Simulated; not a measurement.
# How the atoms of TiB₂ vibrate

TiB₂, hexagonal, space group P6/mmm (No. 191), with a = 3.032 Å and c = 3.224 Å. The arrows show how the atoms move in three of the vibrations at the zone centre; half a period later all arrows turn round. Modes computed with PBE by linear response (a plane-wave cutoff of 420 eV and 21 × 21 × 16 k-points), at the computed lattice constants.

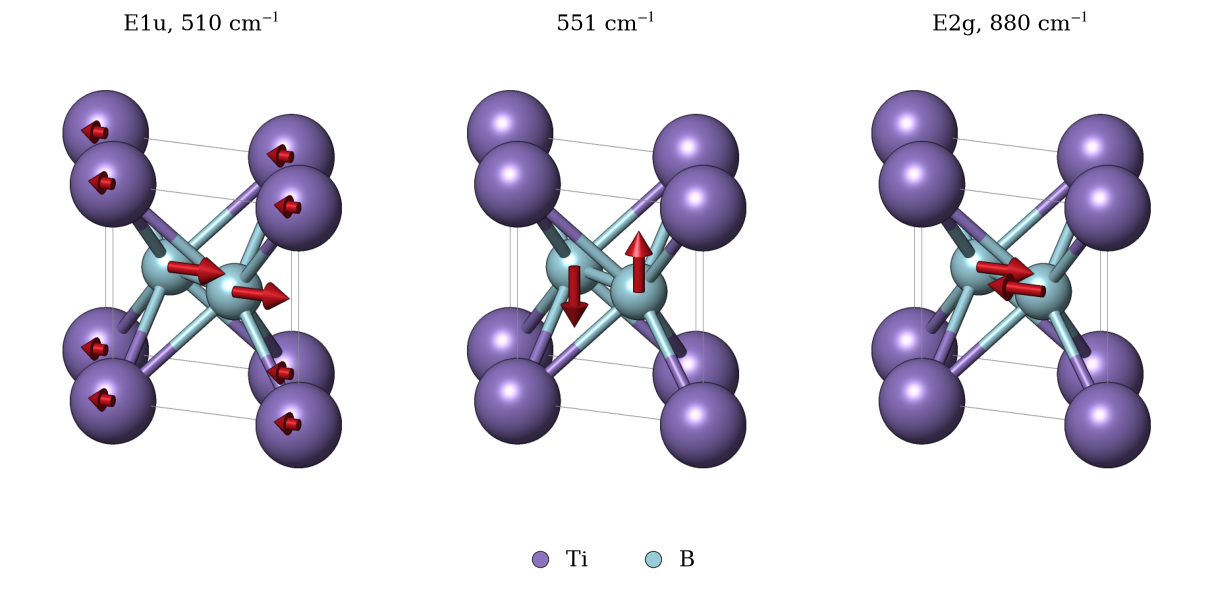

The E1u mode at 510 cm⁻¹ is twofold, so the motion can also point elsewhere; in it B has 69 % of the kinetic energy. The mode at 551 cm⁻¹: the Ti atom stays at rest and the B atoms move. The E2g mode at 880 cm⁻¹ is twofold, so the motion can also point elsewhere; in it the Ti atom stays at rest and the B atoms move.

Run time: 45 s on 4 threads of Arm Neoverse V1, shared host (DFPT phonons, PBE, TiB2, 3 atoms, k-mesh 21×21×16, cutoff 420 eV).
